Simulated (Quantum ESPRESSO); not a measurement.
## LiMnF4: parallel moments in the primitive cell

Aim: the moments that LiMnF4 holds when they start parallel.

Method: PBE; plane waves with GBRV 1.5 PBE potentials, no spin-orbit coupling, in Quantum ESPRESSO 7.5.

## 1. Set-up

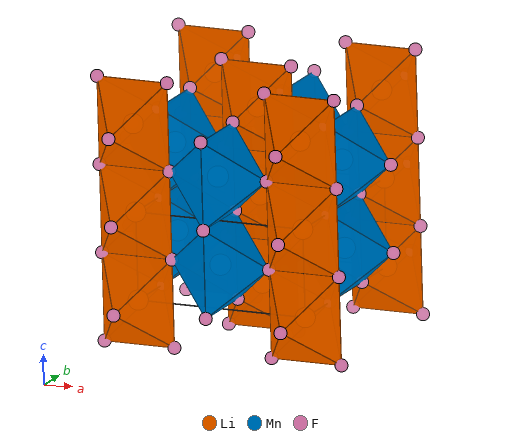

Start, viewed slightly off an axis; lithium orange, manganese blue, fluorine pink. 1×1×2 cells are drawn. This picture shows the conventional cell, with its axes. Some periodic images of atoms are drawn too.

The cell comes from Materials Project 2023-11-01, a database of computed structures, and need not be the stable phase.

## 2. Start 1: ferro +

The signs are those of the starting moments on the seeded atoms, the atoms that are given a moment.

ASE passes magmoms on as starting_magnetization. pw.x reads values of 1 or more as Bohr magnetons; where all are smaller, it reads them as fractions of the valence charge.

Contents of pw.py:

```python
from ase import Atoms
from ase.calculators.espresso import Espresso, EspressoProfile

atoms = Atoms(['Li', 'Mn', 'F', 'F', 'F', 'F'],
    cell=[[3.11572678, -3.25370924, 0.0],
         [3.11572678, 3.25370924, 0.0],
         [0.0, 0.0, 3.10680929]],
    scaled_positions=[[0.0, 0.0, 0.0],
         [0.5, 0.5, 0.5],
         [0.69640434, 0.30359566, 0.0],
         [0.30359566, 0.69640434, 0.0],
         [0.20888689, 0.20888689, 0.5],
         [0.79111311, 0.79111311, 0.5]],
    pbc=True,
    magmoms=[0.0, 4.5, 0.0, 0.0, 0.0, 0.0])
input_data = {
    'control': {'calculation': 'scf', 'prefix': 'pwscf', 'outdir': './tmp', 'disk_io': 'nowf'},
    'system': {'ecutwfc': 40.0, 'ecutrho': 280.0, 'nbnd': 35, 'occupations': 'smearing', 'smearing': 'fd', 'degauss': 0.00734986, 'nspin': 2},
    'electrons': {'conv_thr': 1.2e-08, 'electron_maxstep': 150, 'mixing_beta': 0.3},
}
atoms.calc = Espresso(
    profile=EspressoProfile(command='mpirun -n 2 pw.x -nk 2', pseudo_dir='pseudo'),
    pseudopotentials={'F': 'f_pbe_v1.4.uspp.F.UPF', 'Mn': 'mn_pbe_v1.5.uspp.F.UPF', 'Li': 'li_pbe_v1.4.uspp.F.UPF'},
    input_data=input_data,
    kpts=(8, 8, 8),
    koffset=(0, 0, 0))
energy = atoms.get_potential_energy(force_consistent=True)
print(f'free energy: {energy:.6f} eV')
print('site moments (muB):', atoms.get_magnetic_moments().round(3))
```

Contents of espresso.pwi:

```
&CONTROL
   calculation      = 'scf'
   outdir           = './tmp'
   prefix           = 'pwscf'
   disk_io          = 'nowf'
   pseudo_dir       = 'pseudo'
/
&SYSTEM
   nbnd             = 35
   ecutwfc          = 40.0
   ecutrho          = 280.0
   occupations      = 'smearing'
   degauss          = 0.00734986
   smearing         = 'fd'
   nspin            = 2
   starting_magnetization(1) = 0.0
   starting_magnetization(2) = 4.5
   starting_magnetization(3) = 0.0
   ntyp             = 3
   nat              = 6
   ibrav            = 0
/
&ELECTRONS
   electron_maxstep = 150
   conv_thr         = 1.2e-08
   mixing_beta      = 0.3
/
&IONS
/
&CELL
/
&FCP
/
&RISM
/
ATOMIC_SPECIES
Li  6.94 li_pbe_v1.4.uspp.F.UPF
Mn  54.938044 mn_pbe_v1.5.uspp.F.UPF
F  18.998403163 f_pbe_v1.4.uspp.F.UPF

K_POINTS automatic
8 8 8  0 0 0

CELL_PARAMETERS angstrom
3.11572678000000 -3.25370924000000 0.00000000000000
3.11572678000000 3.25370924000000 0.00000000000000
0.00000000000000 0.00000000000000 3.10680929000000

ATOMIC_POSITIONS angstrom
Li  0.0000000000 0.0000000000 0.0000000000  
Mn  3.1157267800 0.0000000000 1.5534046450  
F  3.1157267800 -1.2780852317 0.0000000000  
F  3.1157267800 1.2780852317 0.0000000000  
F  1.3016689543 0.0000000000 1.5534046450  
F  4.9297846057 -0.0000000000 1.5534046450
```

The run is started by

```
> OMP_NUM_THREADS=1 python3 pw.py > pw.log
```

The log of the run:

```text
free energy: -5723.465804 eV
site moments (muB): [2.000e-03 3.153e+00 7.500e-02 7.500e-02 3.000e-02 3.000e-02]

--- espresso.pwo ---
Program PWSCF v.7.5 starts

Warning: card &CELL ignored
Warning: card &FCP ignored
Warning: card &RISM ignored

     Message from routine setup:
     using ibrav=0 with symmetry is DISCOURAGED, use correct ibrav instead

     K-points division:     npool     =       2
     Subspace diagonalization in iterative solution of the eigenvalue problem:

     G-vector sticks info
     --------------------
     sticks:   dense  smooth     PW     G-vecs:    dense   smooth      PW
     Sum        1611     919    285                33701    14577    2573

     Using Slab Decomposition

     bravais-lattice index     =            0
     lattice parameter (alat)  =       8.5131  a.u.
     unit-cell volume          =     425.0884 (a.u.)^3
     number of atoms/cell      =            6
     number of atomic types    =            3
     number of electrons       =        46.00
     number of Kohn-Sham states=           35
     kinetic-energy cutoff     =      40.0000  Ry
     charge density cutoff     =     280.0000  Ry
     scf convergence threshold =      1.2E-08
     mixing beta               =       0.3000
     number of iterations used =            8  plain     mixing
     Exchange-correlation=  SLA  PW   PBX  PBC
                           (   1   4   3   4   0   0   0)

     celldm(1)=   8.513080  celldm(2)=   0.000000  celldm(3)=   0.000000
     celldm(4)=   0.000000  celldm(5)=   0.000000  celldm(6)=   0.000000

     crystal axes: (cart. coord. in units of alat)
               a(1) = (   0.691626  -0.722256   0.000000 )
               a(2) = (   0.691626   0.722256   0.000000 )
               a(3) = (   0.000000   0.000000   0.689647 )

     reciprocal axes: (cart. coord. in units 2 pi/alat)
               b(1) = (  0.722934 -0.692276  0.000000 )
               b(2) = (  0.722934  0.692276 -0.000000 )
               b(3) = ( -0.000000  0.000000  1.450018 )

     PseudoPot. # 1 for Li read from file:
     li_pbe_v1.4.uspp.F.UPF
     Pseudo is Ultrasoft, Zval =  3.0
     Generated by new atomic code, or converted to UPF format
     Using radial grid of  751 points,  5 beta functions with:
                l(1) =   0
                l(2) =   0
                l(3) =   0
                l(4) =   1
                l(5) =   1
     Q(r) pseudized with 10 coefficients,  rinner =    1.150   1.150   1.150

     PseudoPot. # 2 for Mn read from file:
     mn_pbe_v1.5.uspp.F.UPF
     Pseudo is Ultrasoft + core correction, Zval = 15.0
     Generated by new atomic code, or converted to UPF format
     Using radial grid of  859 points,  6 beta functions with:
                l(1) =   0
                l(2) =   0
                l(3) =   1
                l(4) =   1
                l(5) =   2
                l(6) =   2
     Q(r) pseudized with  8 coefficients,  rinner =    0.950   0.950   0.950
                                                       0.950   0.950

     PseudoPot. # 3 for F  read from file:
     f_pbe_v1.4.uspp.F.UPF
     Pseudo is Ultrasoft, Zval =  7.0
     Generated by new atomic code, or converted to UPF format
     Using radial grid of  799 points,  4 beta functions with:
                l(1) =   0
                l(2) =   0
                l(3) =   1
                l(4) =   1
     Q(r) pseudized with  8 coefficients,  rinner =    0.950   0.950   0.950

     atomic species   valence    mass     pseudopotential
     Li                3.00     6.94000     Li( 1.00)
     Mn               15.00    54.93804     Mn( 1.00)
     F                 7.00    18.99840     F ( 1.00)

     Starting magnetic structure
     atomic species   magnetization
     Li              0.000
     Mn              0.300
     F               0.000

      8 Sym. Ops., with inversion, found

   Cartesian axes

     site n.     atom                  positions (alat units)
         1        Li     tau(   1) = (   0.0000000   0.0000000   0.0000000  )
         2        Mn     tau(   2) = (   0.6916263   0.0000000   0.3448234  )
         3        F      tau(   3) = (   0.6916263  -0.2837082   0.0000000  )
         4        F      tau(   4) = (   0.6916263   0.2837082   0.0000000  )
         5        F      tau(   5) = (   0.2889433   0.0000000   0.3448234  )
         6        F      tau(   6) = (   1.0943093  -0.0000000   0.3448234  )

     number of k points=   105  Fermi-Dirac smearing, width (Ry)=  0.0073

     Number of k-points >= 100: set verbosity='high' to print them.

     Dense  grid:    33701 G-vectors     FFT dimensions: (  45,  45,  32)

     Smooth grid:    14577 G-vectors     FFT dimensions: (  36,  36,  24)

     Check: negative core charge=   -0.000029
     Generating pointlists ...
     new r_m :   0.1809 (alat units)  1.5400 (a.u.) for type    1
     new r_m :   0.1661 (alat units)  1.4141 (a.u.) for type    2
     new r_m :   0.1661 (alat units)  1.4141 (a.u.) for type    3

     Initial potential from superposition of free atoms

     starting charge      45.0492, renormalised to      46.0000
     Starting wfcs are   34 randomized atomic wfcs +    1 random wfcs

     Self-consistent Calculation

     iteration #  1     ecut=    40.00 Ry     beta= 0.30
     Davidson diagonalization with overlap
     ethr =  1.00E-02,  avg # of iterations =  5.5

     total energy              =    -420.42450307 Ry
     estimated scf accuracy    <       1.23309172 Ry

     total magnetization       =     4.00 Bohr mag/cell
     absolute magnetization    =     4.04 Bohr mag/cell

     iteration #  2     ecut=    40.00 Ry     beta= 0.30
     Davidson diagonalization with overlap
     ethr =  2.68E-03,  avg # of iterations =  2.0

     total energy              =    -420.65425462 Ry
     estimated scf accuracy    <       0.05882632 Ry

     total magnetization       =     4.00 Bohr mag/cell
     absolute magnetization    =     4.11 Bohr mag/cell

     iteration #  3     ecut=    40.00 Ry     beta= 0.30
     Davidson diagonalization with overlap
     ethr =  1.28E-04,  avg # of iterations =  3.1

     total energy              =    -420.66374874 Ry
     estimated scf accuracy    <       0.02207143 Ry

     total magnetization       =     4.00 Bohr mag/cell
     absolute magnetization    =     4.10 Bohr mag/cell

     [... further iterations left out ...]

     iteration #  8     ecut=    40.00 Ry     beta= 0.30
     Davidson diagonalization with overlap
     ethr =  3.62E-08,  avg # of iterations =  2.0

     total energy              =    -420.66701164 Ry
     estimated scf accuracy    <       0.00000525 Ry

     total magnetization       =     4.00 Bohr mag/cell
     absolute magnetization    =     4.09 Bohr mag/cell

     iteration #  9     ecut=    40.00 Ry     beta= 0.30
     Davidson diagonalization with overlap
     ethr =  1.14E-08,  avg # of iterations =  1.7

     total energy              =    -420.66701339 Ry
     estimated scf accuracy    <       0.00000064 Ry

     total magnetization       =     4.00 Bohr mag/cell
     absolute magnetization    =     4.09 Bohr mag/cell

     iteration # 10     ecut=    40.00 Ry     beta= 0.30
     Davidson diagonalization with overlap
     ethr =  1.39E-09,  avg # of iterations =  2.6

     total energy              =    -420.66701388 Ry
     estimated scf accuracy    <       0.00000081 Ry

     total magnetization       =     4.00 Bohr mag/cell
     absolute magnetization    =     4.09 Bohr mag/cell

     iteration # 11     ecut=    40.00 Ry     beta= 0.30
     Davidson diagonalization with overlap
     ethr =  1.39E-09,  avg # of iterations =  1.5

     Magnetic moment per site  (integrated on atomic sphere of radius R)
     atom   1 (R=0.181)  charge=  2.1114  magn=  0.0020
     atom   2 (R=0.166)  charge= 11.4879  magn=  3.1528
     atom   3 (R=0.166)  charge=  6.1297  magn=  0.0754
     atom   4 (R=0.166)  charge=  6.1297  magn=  0.0754
     atom   5 (R=0.166)  charge=  6.1347  magn=  0.0297
     atom   6 (R=0.166)  charge=  6.1347  magn=  0.0297

     End of self-consistent calculation

     Number of k-points >= 100: set verbosity='high' to print the bands.

     the Fermi energy is     5.5714 ev

!    total energy              =    -420.66701435 Ry
     estimated scf accuracy    <          7.3E-09 Ry
     smearing contrib. (-TS)   =      -0.00149809 Ry
     internal energy E=F+TS    =    -420.66551626 Ry

     The total energy is F=E-TS. E is the sum of the following terms:
     one-electron contribution =    -255.38665312 Ry
     hartree contribution      =     147.56242704 Ry
     xc contribution           =     -67.63977938 Ry
     ewald contribution        =    -245.20151079 Ry

     total magnetization       =     4.00 Bohr mag/cell
     absolute magnetization    =     4.09 Bohr mag/cell

     convergence has been achieved in  11 iterations

=------------------------------------------------------------------------------=
   JOB DONE.
=------------------------------------------------------------------------------=
```

Run time: 91 s. Hardware: 2 MPI ranks of Arm Neoverse V2, shared host; peak memory 0.46 GiB; 3 min of CPU time.

Spin moment in the atom's sphere by atom:

```tsv
atom	spin moment in the atom's sphere (μB)
Li1	0.00
Mn2	3.15
F3	0.08
F4	0.08
F5	0.03
F6	0.03
```

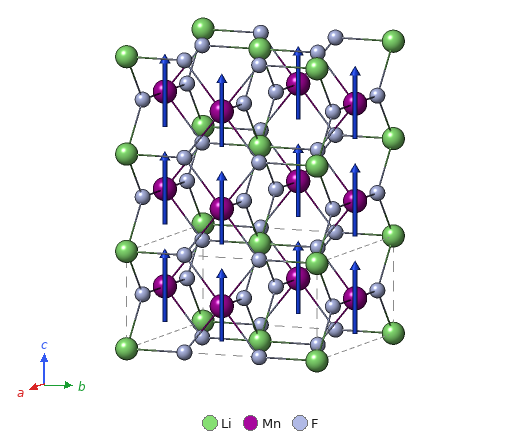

Spin moment in the atom's sphere as arrows, the longest 3.15 μB. Up and down stand for the sign. Arrows give size and sign along the axis of quantisation, drawn up and down the page. 1×1×3 conventional cells are drawn. Some periodic images of atoms are drawn too.

This step gave:

```
smearing term TS       : 0.02038 eV
magnetization          : 4 μB
absolute magnetization : 4.093 μB
final state            : ferromagnetic
```

## 3. Run 2 (no spin polarisation)

pw.py: that of step 2 with these lines changed.

```diff
@@ -13,7 +13,6 @@
          [0.79111311, 0.79111311, 0.5]],
-    pbc=True,
-    magmoms=[0.0, 4.5, 0.0, 0.0, 0.0, 0.0])
+    pbc=True)
 input_data = {
     'control': {'calculation': 'scf', 'prefix': 'pwscf', 'outdir': './tmp', 'disk_io': 'nowf'},
-    'system': {'ecutwfc': 40.0, 'ecutrho': 280.0, 'nbnd': 35, 'occupations': 'smearing', 'smearing': 'fd', 'degauss': 0.00734986, 'nspin': 2},
+    'system': {'ecutwfc': 40.0, 'ecutrho': 280.0, 'nbnd': 33, 'occupations': 'smearing', 'smearing': 'fd', 'degauss': 0.00734986},
     'electrons': {'conv_thr': 1.2e-08, 'electron_maxstep': 150, 'mixing_beta': 0.3},
@@ -28,2 +27 @@
 print(f'free energy: {energy:.6f} eV')
-print('site moments (muB):', atoms.get_magnetic_moments().round(3))
```

Contents of espresso.pwi:

```
&CONTROL
   calculation      = 'scf'
   outdir           = './tmp'
   prefix           = 'pwscf'
   disk_io          = 'nowf'
   pseudo_dir       = 'pseudo'
/
&SYSTEM
   nbnd             = 33
   ecutwfc          = 40.0
   ecutrho          = 280.0
   occupations      = 'smearing'
   degauss          = 0.00734986
   smearing         = 'fd'
   ntyp             = 3
   nat              = 6
   ibrav            = 0
/
&ELECTRONS
   electron_maxstep = 150
   conv_thr         = 1.2e-08
   mixing_beta      = 0.3
/
&IONS
/
&CELL
/
&FCP
/
&RISM
/
ATOMIC_SPECIES
Li 6.94 li_pbe_v1.4.uspp.F.UPF
Mn 54.938044 mn_pbe_v1.5.uspp.F.UPF
F 18.998403163 f_pbe_v1.4.uspp.F.UPF

K_POINTS automatic
8 8 8  0 0 0

CELL_PARAMETERS angstrom
3.11572678000000 -3.25370924000000 0.00000000000000
3.11572678000000 3.25370924000000 0.00000000000000
0.00000000000000 0.00000000000000 3.10680929000000

ATOMIC_POSITIONS angstrom
Li 0.0000000000 0.0000000000 0.0000000000  
Mn 3.1157267800 0.0000000000 1.5534046450  
F 3.1157267800 -1.2780852317 0.0000000000  
F 3.1157267800 1.2780852317 0.0000000000  
F 1.3016689543 0.0000000000 1.5534046450  
F 4.9297846057 -0.0000000000 1.5534046450
```

The run is started by

```
> OMP_NUM_THREADS=1 python3 pw.py > pw.log
```

The log of the run:

```text
[banner, memory and clock lines left out]
free energy: -5721.670775 eV

--- espresso.pwo ---
Program PWSCF v.7.5 starts

Warning: card &CELL ignored
Warning: card &FCP ignored
Warning: card &RISM ignored

     Message from routine setup:
     using ibrav=0 with symmetry is DISCOURAGED, use correct ibrav instead

     bravais-lattice index     =            0
     lattice parameter (alat)  =       8.5131  a.u.
     unit-cell volume          =     425.0884 (a.u.)^3
     number of atoms/cell      =            6
     number of atomic types    =            3
     number of electrons       =        46.00
     number of Kohn-Sham states=           33
     kinetic-energy cutoff     =      40.0000  Ry
     charge density cutoff     =     280.0000  Ry
     scf convergence threshold =      1.2E-08
     mixing beta               =       0.3000
     number of iterations used =            8  plain     mixing
     Exchange-correlation=  SLA  PW   PBX  PBC
                           (   1   4   3   4   0   0   0)

     celldm(1)=   8.513080  celldm(2)=   0.000000  celldm(3)=   0.000000
     celldm(4)=   0.000000  celldm(5)=   0.000000  celldm(6)=   0.000000

     crystal axes: (cart. coord. in units of alat)
               a(1) = (   0.691626  -0.722256   0.000000 )
               a(2) = (   0.691626   0.722256   0.000000 )
               a(3) = (   0.000000   0.000000   0.689647 )

     reciprocal axes: (cart. coord. in units 2 pi/alat)
               b(1) = (  0.722934 -0.692276  0.000000 )
               b(2) = (  0.722934  0.692276 -0.000000 )
               b(3) = ( -0.000000  0.000000  1.450018 )

     PseudoPot. # 1 for Li read from file:
     li_pbe_v1.4.uspp.F.UPF
     Pseudo is Ultrasoft, Zval =  3.0

     PseudoPot. # 2 for Mn read from file:
     mn_pbe_v1.5.uspp.F.UPF
     Pseudo is Ultrasoft + core correction, Zval = 15.0

     PseudoPot. # 3 for F  read from file:
     f_pbe_v1.4.uspp.F.UPF
     Pseudo is Ultrasoft, Zval =  7.0

     atomic species   valence    mass     pseudopotential
     Li                3.00     6.94000     Li( 1.00)
     Mn               15.00    54.93804     Mn( 1.00)
     F                 7.00    18.99840     F ( 1.00)

      8 Sym. Ops., with inversion, found

   Cartesian axes

     site n.     atom                  positions (alat units)
         1        Li     tau(   1) = (   0.0000000   0.0000000   0.0000000  )
         2        Mn     tau(   2) = (   0.6916263   0.0000000   0.3448234  )
         3        F      tau(   3) = (   0.6916263  -0.2837082   0.0000000  )
         4        F      tau(   4) = (   0.6916263   0.2837082   0.0000000  )
         5        F      tau(   5) = (   0.2889433   0.0000000   0.3448234  )
         6        F      tau(   6) = (   1.0943093  -0.0000000   0.3448234  )

     number of k points=   105  Fermi-Dirac smearing, width (Ry)=  0.0073

     Number of k-points >= 100: set verbosity='high' to print them.

     Dense  grid:    33701 G-vectors     FFT dimensions: (  45,  45,  32)

     Smooth grid:    14577 G-vectors     FFT dimensions: (  36,  36,  24)

     Check: negative core charge=   -0.000029

     Initial potential from superposition of free atoms

     starting charge      45.0492, renormalised to      46.0000
     Starting wfcs are   34 randomized atomic wfcs

     Self-consistent Calculation

     iteration #  1     ecut=    40.00 Ry     beta= 0.30
     Davidson diagonalization with overlap
     ethr =  1.00E-02,  avg # of iterations =  4.6

     total energy              =    -420.21331147 Ry
     estimated scf accuracy    <       1.41639925 Ry

     iteration #  2     ecut=    40.00 Ry     beta= 0.30
     Davidson diagonalization with overlap
     ethr =  3.08E-03,  avg # of iterations =  2.0

     total energy              =    -420.48288171 Ry
     estimated scf accuracy    <       0.28190859 Ry

     [... further iterations left out ...]

     iteration # 11     ecut=    40.00 Ry     beta= 0.30
     Davidson diagonalization with overlap
     ethr =  2.43E-10,  avg # of iterations =  2.1

     total energy              =    -420.53508186 Ry
     estimated scf accuracy    <       0.00000016 Ry

     iteration # 12     ecut=    40.00 Ry     beta= 0.30
     Davidson diagonalization with overlap
     ethr =  2.43E-10,  avg # of iterations =  1.0

     End of self-consistent calculation

     Number of k-points >= 100: set verbosity='high' to print the bands.

     the Fermi energy is     5.4006 ev

!    total energy              =    -420.53508219 Ry
     estimated scf accuracy    <          5.5E-09 Ry
     smearing contrib. (-TS)   =      -0.02272500 Ry
     internal energy E=F+TS    =    -420.51235719 Ry

     The total energy is F=E-TS. E is the sum of the following terms:
     one-electron contribution =    -255.48819708 Ry
     hartree contribution      =     147.46137285 Ry
     xc contribution           =     -67.28402216 Ry
     ewald contribution        =    -245.20151079 Ry

     convergence has been achieved in  12 iterations
```

The job ended after 46 s (2 MPI ranks; peak memory 0.34 GiB).

Numbers from this step:

- smearing term TS: 0.3092 eV
- final state: non-magnetic (no spin polarisation)

## 4. The states side by side

An order is kept where moments of 0.15 μB or more survive with the typed signs; meshes match where a doubled cell samples the same k points as the first cell.

Orders:

```tsv
start	final state	typed order kept	energy over the lowest (meV a seeded atom)	largest site moment (μB)	net moment (μB a cell of the first run)	mesh matched	CPU time (s)
ferro +	ferromagnetic	yes	0	3.153	4	yes	181.8
no spin polarisation	non-magnetic	-	1795	0	0	yes	91.73
```

## 5. Summary of results

```json
{"state found": "ferromagnetic (from ferro +)", "largest site moment": "3.15 μB", "state without moments": "1795 meV a seeded atom higher"}
```

**Reading.** No opposed start was run, so this says nothing of the order that the crystal takes. Energies are free energies at an electronic temperature of 1160 K, which lowers moments and differences where the moments are itinerant. No Hubbard term acts here. In such compounds local and semilocal functionals without one often delocalise the d electrons, and can shrink or lose moments and miss the size, sign and order of the couplings. The smearing term is large for its width, so states at the Fermi level are partly filled: at this level the cell is a metal or has a gap of a few widths at most. By charge balance Mn is d4; such ions mostly distort their surroundings (Jahn–Teller), and their compounds are mostly insulators, which a run without U in an unrelaxed cell can miss.

[Logs and program files are shortened in this print: banners, set-up blocks, solver, clock and traceback lines can be left out without a mark of their own.]

[Logs are printed without paths, hosts, clocks, repeated set-up lines and the standing remarks that a program may print on its own settings, such as how far it seeks lower states.]

[Hosts, paths, dates, database ids (printed as entryN), source tags and the programs' standing remarks are cut or masked in the printed files.]

[Where a cell is said to come from a database of computed structures, the database is the Materials Project.]
